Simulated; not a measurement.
Phonon calculation of RbLuO$_{2}$

RbLuO$_{2}$ (R-3m, 4 atoms in the cell), computed with DFT, PBEsol, plane waves, PAW, no spin polarisation.

The structure derives from an entry of the Crystallography Open Database. Some settings of this run were made unusual or wrong on purpose. Figures and captions count atoms from 1; the log counts them from 0 in places.

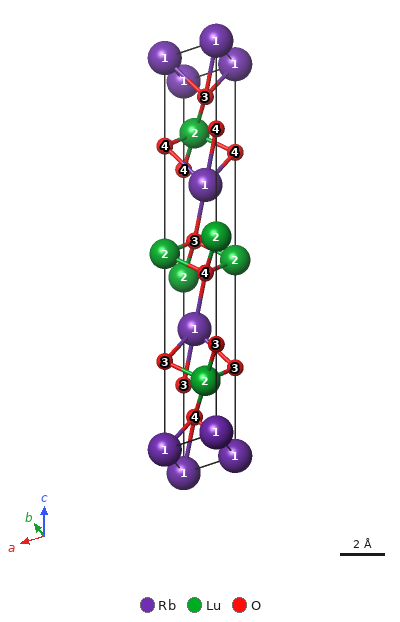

**Figure 1.** The input geometry (ball-and-stick view of the cell 3 times as large as that of the calculation, set on its symmetry axes, seen at an oblique angle; atoms are numbered from 1 in the order of the input). An atom can appear more than once, as a periodic image.

### Input
```yaml
crystal:
  lattice:
    - [1.69247243479, 0.97714941582, 6.42732091044]
    - [-1.69247243479, 0.97714941582, 6.42732091044]
    - [0.0, -1.95429883164, 6.42732091044]
  atoms:
    - { symbol: Rb, position: [0.0, 0.0, 0.0] }
    - { symbol: Lu, position: [0.5, 0.5, 0.5] }
    - { symbol: O, position: [0.225008654632, 0.225008654632, 0.225008654632] }
    - { symbol: O, position: [0.774991345368, 0.774991345368, 0.774991345368] }
kpoints:
  mp_grid: { grid: [1, 1, 1] }
scf:
  occupations: { method: fixed }
  max_iter: 60
hamiltonian:
  xc: pbesol
  pseudopotentials: { kind: paw }
phonons:
  supercell: [1, 1, 1]
```

Run on 1 thread of Intel Xeon (Granite Rapids), 176 GiB of memory available, shared host.

Run as:
```bash
dft run input.yaml --threads 1 --pin off --max-ram 3072MiB --backend cpu --events-out ev --progress --plain --runs-dir out
```

### Output
```
Engine: dft, x86_64-unknown-linux-gnu
Pseudopotentials: kind: paw
Pseudopotential: Rb, paw, valence charge 9, recommended cutoff 420 eV (normal), Rb.paw
Pseudopotential: Lu, paw, valence charge 25, recommended cutoff 420 eV (normal), Lu.paw
Pseudopotential: O, paw, valence charge 6, recommended cutoff 420 eV (normal), O.paw
Functional definition: PBEsol
  exchange = pbesol_x
  correlation = pbesol_c
Crystal: 4 atoms, lattice volume = 63.777 Å³
Basis set: ecut = 420 eV, 1245 PW (Γ), exchange–correlation on 90×90×90 points (8 copies of the dense FFT grid, shifted against one another)
Bands: 28, of which v1, the nominal top of the filled ones, is band 23 counted from 1 (22 counted from 0)
Symmetry: 12 space group operations
k-points: 1
Non-local potential: Rb, projectors of the file, l = 0: 3, l = 1: 2, l = 2: 2
Non-local potential: Lu, projectors of the file, l = 0: 3, l = 1: 2, l = 2: 2, l = 3: 3
Non-local potential: O, projectors of the file, l = 0: 2, l = 1: 2, l = 2: 1
PAW form: soft (Blöchl's): semilocal exchange-correlation on the pseudo side does not see the compensation charge
PAW frozen core: Rb, regenerated for the run's functional, and the local potential with it (the file was generated under x = pbe(κ = 0.804, μ = 0.2195149727645171), c = pbe(β = 0.06672455060314922))
PAW frozen core: Lu, regenerated for the run's functional, and the local potential with it (the file was generated under x = pbe(κ = 0.804, μ = 0.2195149727645171), c = pbe(β = 0.06672455060314922))
PAW frozen core: O, regenerated for the run's functional, and the local potential with it (the file was generated under x = pbe(κ = 0.804, μ = 0.2195149727645171), c = pbe(β = 0.06672455060314922))
PAW one-centre angular grid: Rb, 110 points (default); XC on 64 Gauss nodes
PAW one-centre angular grid: Lu, 590 points (default); XC on 64 Gauss nodes
PAW one-centre angular grid: O, 110 points (default); XC on 64 Gauss nodes
Initial density: superposition of atomic densities (neutral atoms: chi_scale 0, normalization atom), corrected by the library's trained network
Initial wavefunctions: pseudopotential atomic-orbital guess
Functional: x = pbesol(κ = 0.804, μ = 0.12345679012345678), c = pbesol(β = 0.046)
SCF iter   1: F=—  HF=-18950.178933 eV  |F-HF|=—  |Δ(HF+E_count)|=         —  Δρ=3.61e-2  dr2=9.22e-1  ethr=1.77e-3  ⟨swp⟩=5.0  Hψ=117  notcnv=0  defer=3
preconditioner: auto → Resta (q_TF=auto, 2.584 Å⁻¹)  ε∞=6.0  [insulator: Δε(μ)=3.293 eV  Ē_g=13.752 eV  n_scr=22 (ndim 8)  ℏωp=30.8 eV  f_vac=0.030  ε∞_Penn≈6.0]
SCF iter   2: F=—  HF=-18950.004028 eV  |F-HF|=—  |Δ(HF+E_count)|=   1.75e-1  Δρ=2.01e-2  dr2=3.09e-1  ethr=1.77e-3  ⟨swp⟩=2.0  Hψ=47  notcnv=0  defer=3
SCF iter   3: F=—  HF=-18949.984993 eV  |F-HF|=—  |Δ(HF+E_count)|=   1.90e-2  Δρ=9.32e-3  dr2=6.02e-2  ethr=6.72e-4  ⟨swp⟩=2.0  Hψ=52  notcnv=0  defer=3
SCF iter   4: F=—  HF=-18949.984067 eV  |F-HF|=—  |Δ(HF+E_count)|=   9.26e-4  Δρ=2.61e-3  dr2=4.08e-3  ethr=1.31e-4  ⟨swp⟩=3.0  Hψ=57  notcnv=0  defer=3
SCF iter   5: F=—  HF=-18949.989016 eV  |F-HF|=—  |Δ(HF+E_count)|=   4.95e-3  Δρ=1.59e-3  dr2=1.22e-3  ethr=8.86e-6  ⟨swp⟩=4.0  Hψ=66  notcnv=0  defer=3
SCF iter   6: F=—  HF=-18949.987918 eV  |F-HF|=—  |Δ(HF+E_count)|=   1.10e-3  Δρ=4.66e-4  dr2=1.19e-4  ethr=2.65e-6  ⟨swp⟩=3.0  Hψ=67  notcnv=0  defer=3
SCF iter   7: F=—  HF=-18949.987913 eV  |F-HF|=—  |Δ(HF+E_count)|=   5.39e-6  Δρ=1.56e-4  dr2=1.33e-5  ethr=2.59e-7  ⟨swp⟩=3.0  Hψ=84  notcnv=0  defer=3
SCF iter   8: F=—  HF=-18949.987948 eV  |F-HF|=—  |Δ(HF+E_count)|=   3.48e-5  Δρ=2.61e-5  dr2=3.71e-7  ethr=2.90e-8  ⟨swp⟩=2.0  Hψ=51  notcnv=0  defer=3
SCF iter   9: F=—  HF=-18949.987943 eV  |F-HF|=—  |Δ(HF+E_count)|=   5.07e-6  Δρ=8.60e-6  dr2=3.04e-8  ethr=8.07e-10  ⟨swp⟩=2.0  Hψ=48  notcnv=0  defer=2
SCF iter  10: F=—  HF=-18949.987943 eV  |F-HF|=—  |Δ(HF+E_count)|=   2.27e-8  Δρ=1.45e-6  dr2=8.19e-10  ethr=6.60e-11  ⟨swp⟩=4.0  Hψ=74  notcnv=0  defer=2
SCF iter  11: F=—  HF=-18949.987943 eV  |F-HF|=—  |Δ(HF+E_count)|=   1.69e-9  Δρ=4.83e-7  dr2=1.38e-10  ethr=1.78e-12  ⟨swp⟩=2.0  Hψ=48  notcnv=0  defer=2
SCF iter  12: F=-18949.987943 eV  HF=-18949.987943 eV  |F-HF|=1.46e-11  |Δ(HF+E_count)|=  2.04e-10  Δρ=1.50e-7  dr2=1.19e-11  ethr=1.00e-12  ⟨swp⟩=14.0  Hψ=234  notcnv=0
SCF 1 converged in 12 iterations: F = -18949.987943 eV  dr2 = 1.19e-11
  greatest PAW one-centre occupation: 0.999 electrons in one spin orbital (limit 2), on the Lu atom at site 1 (counted from 0), in its partial waves of l = 3
Symmetry: 2 space group operations
Initial density: handed on by an earlier stage of this run
Initial wavefunctions: those handed on with the density
iter 1 solved again at ethr=2.55e-8 eV; its pass at ethr=3.10e-3 eV (dr2=1.17e-5 eV) is discarded
SCF iter   1: F=—  HF=-18949.987933 eV  |F-HF|=—  |Δ(HF+E_count)|=         —  Δρ=1.84e-4  dr2=2.98e-5  ethr=2.55e-8  ⟨swp⟩=3.0  Hψ=138  notcnv=0  defer=3
eigensolver tolerance schedule calibrated: the retry pair's looser diagonalisation under-reported the residual by θ = 0.61 (0.12/decade); ethr = c·dr2/N_el runs at the constant in force after the calibration composes with the one it found (an armed cap, an earlier calibration), c = 7.0e-2
preconditioner: auto → Resta (q_TF=auto, 2.584 Å⁻¹)  ε∞=6.1  [insulator: Δε(μ)=2.806 eV  Ē_g=13.609 eV  n_scr=22 (ndim 8)  ℏωp=30.8 eV  f_vac=0.111  ε∞_Penn≈6.1]
SCF iter   2: F=—  HF=-18949.987920 eV  |F-HF|=—  |Δ(HF+E_count)|=   1.25e-5  Δρ=8.80e-5  dr2=6.41e-6  ethr=2.55e-8  ⟨swp⟩=2.0  Hψ=49  notcnv=0  defer=2
SCF iter   3: F=—  HF=-18949.987945 eV  |F-HF|=—  |Δ(HF+E_count)|=   2.46e-5  Δρ=4.91e-5  dr2=1.64e-6  ethr=9.82e-9  ⟨swp⟩=2.0  Hψ=45  notcnv=0  defer=2
SCF iter   4: F=—  HF=-18949.987944 eV  |F-HF|=—  |Δ(HF+E_count)|=   2.85e-7  Δρ=1.46e-5  dr2=1.04e-7  ethr=2.52e-9  ⟨swp⟩=2.0  Hψ=45  notcnv=0  defer=2
SCF iter   5: F=—  HF=-18949.987944 eV  |F-HF|=—  |Δ(HF+E_count)|=   2.99e-9  Δρ=3.07e-6  dr2=8.88e-9  ethr=1.60e-10  ⟨swp⟩=2.0  Hψ=50  notcnv=0  defer=2
SCF iter   6: F=—  HF=-18949.987944 eV  |F-HF|=—  |Δ(HF+E_count)|=   2.72e-9  Δρ=1.06e-6  dr2=5.59e-10  ethr=1.36e-11  ⟨swp⟩=2.0  Hψ=49  notcnv=0  defer=2
SCF iter   7: F=—  HF=-18949.987944 eV  |F-HF|=—  |Δ(HF+E_count)|=  3.06e-10  Δρ=4.10e-7  dr2=9.01e-11  ethr=1.00e-12  ⟨swp⟩=2.0  Hψ=50  notcnv=0  defer=2
SCF iter   8: F=—  HF=-18949.987944 eV  |F-HF|=—  |Δ(HF+E_count)|=  5.09e-11  Δρ=2.74e-7  dr2=3.93e-11  ethr=1.00e-12  ⟨swp⟩=3.0  Hψ=59  notcnv=0  defer=2
SCF iter   9: F=—  HF=-18949.987944 eV  |F-HF|=—  |Δ(HF+E_count)|=  2.91e-11  Δρ=1.35e-7  dr2=1.00e-11  ethr=1.00e-12  ⟨swp⟩=2.0  Hψ=36  notcnv=0  defer=2
SCF iter  10: F=-18949.987944 eV  HF=-18949.987944 eV  |F-HF|=0.00e0  |Δ(HF+E_count)|=  7.28e-12  Δρ=3.28e-8  dr2=7.80e-13  ethr=1.00e-12  ⟨swp⟩=7.0  Hψ=169  notcnv=0
SCF 2 converged in 10 iterations: F = -18949.987944 eV  dr2 = 7.80e-13
iter 1 solved again at ethr=1.12e-7 eV; its pass at ethr=3.10e-3 eV (dr2=5.14e-5 eV) is discarded
SCF iter   1: F=—  HF=-18949.987945 eV  |F-HF|=—  |Δ(HF+E_count)|=         —  Δρ=3.47e-4  dr2=6.52e-5  ethr=1.12e-7  ⟨swp⟩=3.0  Hψ=136  notcnv=0  defer=3
SCF iter   2: F=—  HF=-18949.987945 eV  |F-HF|=—  |Δ(HF+E_count)|=   6.01e-8  Δρ=1.50e-4  dr2=1.07e-5  ethr=1.12e-7  ⟨swp⟩=2.0  Hψ=44  notcnv=0  defer=3
SCF iter   3: F=—  HF=-18949.987949 eV  |F-HF|=—  |Δ(HF+E_count)|=   4.58e-6  Δρ=7.71e-5  dr2=2.03e-6  ethr=2.33e-8  ⟨swp⟩=2.0  Hψ=48  notcnv=0  defer=3
SCF iter   4: F=—  HF=-18949.987959 eV  |F-HF|=—  |Δ(HF+E_count)|=   9.83e-6  Δρ=5.14e-5  dr2=1.10e-6  ethr=4.42e-9  ⟨swp⟩=2.0  Hψ=50  notcnv=0  defer=3
SCF iter   5: F=—  HF=-18949.987959 eV  |F-HF|=—  |Δ(HF+E_count)|=   1.88e-7  Δρ=8.71e-6  dr2=3.32e-8  ethr=2.40e-9  ⟨swp⟩=2.0  Hψ=45  notcnv=0  defer=3
SCF iter   6: F=—  HF=-18949.987959 eV  |F-HF|=—  |Δ(HF+E_count)|=   1.22e-8  Δρ=4.69e-6  dr2=1.17e-8  ethr=7.22e-11  ⟨swp⟩=3.0  Hψ=58  notcnv=0  defer=3
SCF iter   7: F=—  HF=-18949.987959 eV  |F-HF|=—  |Δ(HF+E_count)|=   7.25e-9  Δρ=1.75e-6  dr2=1.83e-9  ethr=2.55e-11  ⟨swp⟩=3.0  Hψ=58  notcnv=0  defer=3
SCF iter   8: F=—  HF=-18949.987959 eV  |F-HF|=—  |Δ(HF+E_count)|=  4.00e-10  Δρ=6.24e-7  dr2=3.07e-10  ethr=3.98e-12  ⟨swp⟩=3.0  Hψ=51  notcnv=0  defer=3
SCF iter   9: F=—  HF=-18949.987959 eV  |F-HF|=—  |Δ(HF+E_count)|=  2.11e-10  Δρ=1.53e-7  dr2=1.68e-11  ethr=1.00e-12  ⟨swp⟩=2.0  Hψ=46  notcnv=0  defer=3
SCF iter  10: F=-18949.987959 eV  HF=-18949.987959 eV  |F-HF|=0.00e0  |Δ(HF+E_count)|=  1.46e-11  Δρ=1.05e-7  dr2=5.24e-12  ethr=1.00e-12  ⟨swp⟩=8.0  Hψ=184  notcnv=0
SCF 3 converged in 10 iterations: F = -18949.987959 eV  dr2 = 5.24e-12
iter 1 solved again at ethr=3.76e-8 eV; its pass at ethr=3.10e-3 eV (dr2=1.73e-5 eV) is discarded
SCF iter   1: F=—  HF=-18949.982395 eV  |F-HF|=—  |Δ(HF+E_count)|=         —  Δρ=2.63e-4  dr2=2.20e-5  ethr=3.76e-8  ⟨swp⟩=3.0  Hψ=127  notcnv=0  defer=1
preconditioner: auto → Resta (q_TF=auto, 2.584 Å⁻¹)  ε∞=6.1  [insulator: Δε(μ)=2.810 eV  Ē_g=13.609 eV  n_scr=22 (ndim 8)  ℏωp=30.8 eV  f_vac=0.111  ε∞_Penn≈6.1]
SCF iter   2: F=—  HF=-18949.982416 eV  |F-HF|=—  |Δ(HF+E_count)|=   2.08e-5  Δρ=1.35e-4  dr2=5.17e-6  ethr=3.76e-8  ⟨swp⟩=2.0  Hψ=40  notcnv=0  defer=1
SCF iter   3: F=—  HF=-18949.982412 eV  |F-HF|=—  |Δ(HF+E_count)|=   4.29e-6  Δρ=5.95e-5  dr2=1.80e-6  ethr=1.12e-8  ⟨swp⟩=3.0  Hψ=44  notcnv=0  defer=1
SCF iter   4: F=—  HF=-18949.982415 eV  |F-HF|=—  |Δ(HF+E_count)|=   3.86e-6  Δρ=1.31e-5  dr2=9.32e-8  ethr=3.92e-9  ⟨swp⟩=2.0  Hψ=50  notcnv=0  defer=1
SCF iter   5: F=—  HF=-18949.982415 eV  |F-HF|=—  |Δ(HF+E_count)|=   2.66e-8  Δρ=6.93e-6  dr2=2.15e-8  ethr=2.03e-10  ⟨swp⟩=4.0  Hψ=72  notcnv=0  defer=1
SCF iter   6: F=—  HF=-18949.982415 eV  |F-HF|=—  |Δ(HF+E_count)|=   7.14e-9  Δρ=3.35e-6  dr2=4.83e-9  ethr=4.67e-11  ⟨swp⟩=3.0  Hψ=58  notcnv=0  defer=1
SCF iter   7: F=—  HF=-18949.982415 eV  |F-HF|=—  |Δ(HF+E_count)|=   1.27e-9  Δρ=1.56e-6  dr2=1.14e-9  ethr=1.05e-11  ⟨swp⟩=3.0  Hψ=51  notcnv=0  defer=1
SCF iter   8: F=—  HF=-18949.982415 eV  |F-HF|=—  |Δ(HF+E_count)|=  8.73e-10  Δρ=4.02e-7  dr2=1.10e-10  ethr=2.49e-12  ⟨swp⟩=2.0  Hψ=44  notcnv=0  defer=1
SCF iter   9: F=—  HF=-18949.982415 eV  |F-HF|=—  |Δ(HF+E_count)|=  9.46e-11  Δρ=1.10e-7  dr2=6.84e-12  ethr=1.00e-12  ⟨swp⟩=2.0  Hψ=38  notcnv=0  defer=1
SCF iter  10: F=-18949.982415 eV  HF=-18949.982415 eV  |F-HF|=3.64e-12  |Δ(HF+E_count)|=  1.09e-11  Δρ=3.82e-8  dr2=8.34e-13  ethr=1.00e-12  ⟨swp⟩=8.0  Hψ=174  notcnv=0
SCF 4 converged in 10 iterations: F = -18949.982415 eV  dr2 = 8.34e-13
iter 1 solved again at ethr=4.04e-12 eV; its pass at ethr=3.10e-3 eV (dr2=1.86e-9 eV) is discarded
SCF iter   1: F=—  HF=-18949.993444 eV  |F-HF|=—  |Δ(HF+E_count)|=         —  Δρ=3.49e-6  dr2=1.43e-9  ethr=4.04e-12  ⟨swp⟩=3.0  Hψ=127  notcnv=0  defer=1
preconditioner: auto → Resta (q_TF=auto, 2.584 Å⁻¹)  ε∞=6.1  [insulator: Δε(μ)=2.801 eV  Ē_g=13.608 eV  n_scr=22 (ndim 8)  ℏωp=30.8 eV  f_vac=0.111  ε∞_Penn≈6.1]
SCF iter   2: F=—  HF=-18949.993464 eV  |F-HF|=—  |Δ(HF+E_count)|=   2.07e-5  Δρ=1.92e-6  dr2=4.09e-10  ethr=3.12e-12  ⟨swp⟩=2.0  Hψ=50  notcnv=0  defer=1
SCF iter   3: F=—  HF=-18949.993464 eV  |F-HF|=—  |Δ(HF+E_count)|=  9.82e-11  Δρ=4.90e-7  dr2=8.22e-11  ethr=1.00e-12  ⟨swp⟩=2.0  Hψ=48  notcnv=0  defer=1
SCF iter   4: F=—  HF=-18949.993464 eV  |F-HF|=—  |Δ(HF+E_count)|=  3.64e-12  Δρ=1.49e-7  dr2=8.08e-12  ethr=1.00e-12  ⟨swp⟩=2.0  Hψ=35  notcnv=0  defer=1
SCF iter   5: F=-18949.993464 eV  HF=-18949.993464 eV  |F-HF|=0.00e0  |Δ(HF+E_count)|=  7.28e-12  Δρ=9.60e-8  dr2=3.60e-12  ethr=1.00e-12  ⟨swp⟩=7.0  Hψ=169  notcnv=0
SCF 5 converged in 5 iterations: F = -18949.993464 eV  dr2 = 3.60e-12
SCF converged after 12 iterations
Free energy (F): -18949.987943 eV
Harris-Foulkes:  -18949.987943 eV  (|F-HF|=1.46e-11)
Internal energy: -18949.987943 eV  (E = F + TS)
E sigma→0 (E₀):  -18949.987943 eV
Fermi energy:    11.050629 eV
--- Per-component energies (eV) ---
  E_band       = 32.978562
  E_kinetic    = 980.869671
  E_local      = -9547.992096  (includes V_loc(G=0)·N_el)
  E_nonlocal   = 859.342580
  E_hartree    = 4045.037714
  E_xc         = -497.590577
  E_vxc        = -588.721729  (∫ρ·V_xc dr)
  E_paw        = -10130.811788  (= ΣΔE_a)
  E_vpaw       = 239.399783  (= ΣTr[D̂ρ^β])
  E_aug_tail   = 0.005049  (compensation charges beyond the density's cutoff)
  E_ewald      = -4660.234911
  E_core_change = 1.386414  (= ΣΔE_core)
  E_smearing   = -0.000000  (= −TS)
  E_closure    = -0.000000  (closes the sum)
  Σ components = -18949.987943   (vs F -18949.987943, Δ=0.00e0)
--- Forces (eV/Å), atoms counted from 1 ---
  atom   1  Rb    -0.00000000    -0.00000000    -0.00000000
  atom   2  Lu    -0.00000000     0.00000000    -0.00000000
  atom   3  O     -0.00000000     0.00000000    -3.82749787
  atom   4  O      0.00000000    -0.00000000     3.82749787
  max |Σ_I F_I| component: 4.44e-16 eV/Å
--- Band table (eV) ---
  k-point 0: bands = ["-42.3789", "-15.6069", "-13.7096", "-12.8112", "-12.8112", "-5.1474", "-4.2881", "0.4783", "1.2078", "1.2078", "7.5976", "8.6956", "8.6956", "8.7195", "8.7195", "8.7742", "8.9405", "8.9984", "8.9984", "9.2059", "10.9023", "11.0506", "11.0506", "13.8562", "15.4774", "16.9025", "16.9025", "18.2757"]
--- Phonons: 4 displaced members + reference (amplitude 0.0025 Å, Σ member SCF iterations 35) ---
  symmetry images taken by strict's conditions (phonons.symmetry_images: auto; settled by no image being taken that strict refuses)
  ASR residual: 9.342e-4 → 0.000e0 eV/Å²; symmetrization residual: 4.184e-4 eV/Å²
  largest component of a force at the reference: 3.8e0 eV/Å
  ASR residual per site (eV/Å²): 1.29e-4 9.34e-4 2.85e-4 2.85e-4
  Γ frequencies (cm⁻¹): -354.93 -354.93 -352.04 0.00 0.00 0.00 57.47 57.47 166.85 323.73 389.14 389.14
  density of states and harmonic sums: on the 21×21×21 q-mesh, interpolated from the force constants of a 1×1×1 supercell (no non-analytic term)
  largest difference from the sums on the solved wave vectors: F 2.26e-1 eV, S 2.49e-4 and C_V 8.88e-5 eV/K
  zero-point energy: 0.065510 eV/cell   skipped modes (ω ≤ 0): 5045, of them read as no rigid motion or as one in doubt: 5042 (5.695e0 modes/cell left out, lowest -354.93 cm⁻¹)   left out of the sums: 4.75e-1 of the cell's modes: C_V's classical limit lies that fraction below 3 k_B per atom; for a crystal, a wire or a layer, F and S can be off by more, and a phonons.interpolated_qmesh denser along its periods is the remedy for the sampling
```

### Outcome

```tsv
quantity	value
outcome	converged
space group (tolerance 0.01 Å)	R-3m (166)
electrons treated	46
free energy	−18949.9879 eV
Fermi energy	11.051 eV
gap on the k-point mesh	2.81 eV
largest force (length of the vector)	3.827 eV/Å
wall time	3.1 s
peak memory	0.42 GiB
```

### What went wrong

This input holds a deliberate fault: one k-point for a small cell (`kpoints.mp_grid.grid`). One point cannot sample the zone of a small cell. The run converged all the same; its numbers are those of the faulty input and shouldn't be used. So coarse a mesh can miss the band edges, so the true gap of this method can be much smaller, or zero.
